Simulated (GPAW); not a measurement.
# Momentum dependence of losses in SiC

Moissanite 3C (SiC), space group F4̄3m (No. 216); a = 4.358 Å. GPAW computed the loss function with PBE in the random-phase approximation, with local fields, on 18 × 18 × 18 k-points and with Lorentzian lines of 0.40 eV full width. Each curve belongs to one momentum that the fast electron hands over, and is widened by a Gaussian of 0.8 eV, much as a spectrometer would do.

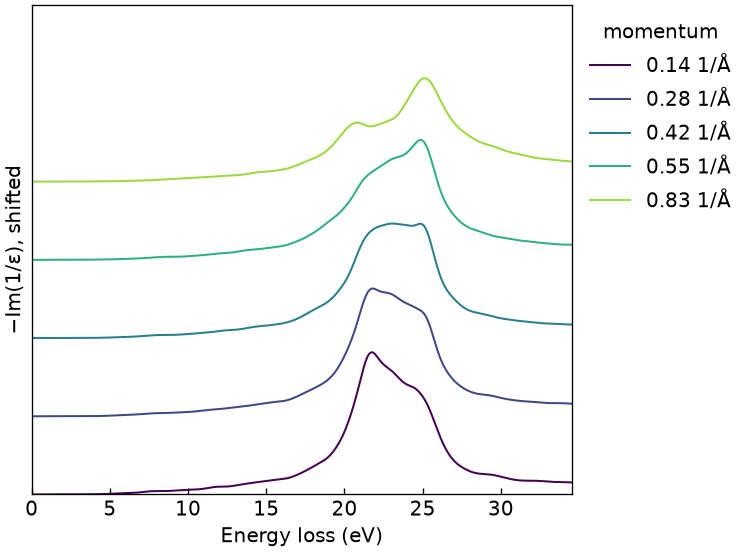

| momentum (1/Å) | highest point (eV) | its height |
| --- | --- | --- |
| 0.14 | 21.8 | 3.73 |
| 0.28 | 21.8 | 3.35 |
| 0.42 | 23.1 | 3.00 |
| 0.55 | 24.9 | 3.15 |
| 0.83 | 25.2 | 2.71 |

The highest point moves up with momentum, from 21.8 to 25.2 eV. Such a step can come from weight that passes from one maximum to another, rather than from one excitation that shifts. The momentum points along a body diagonal of the cube.

The run also holds a curve at 0.97 1/Å, not shown here.

Measured cost of this study's runs, whether or not they are used above (GPAW, PBE, SiC, 2 atoms, cutoff 500 eV), all on 1 thread of Arm Neoverse V1, shared host:

| run | k-mesh | local-field cutoff | wall time |
| --- | --- | --- | --- |
| SCF | 10×10×10 | – | 4.6 s |
| states at fixed density | 18×18×18 | – | 44 s |
| loss spectrum | 18×18×18 | 60 eV | 63 s |

Each time is that of one step. Some steps read the files of earlier runs, which need not all be listed here.
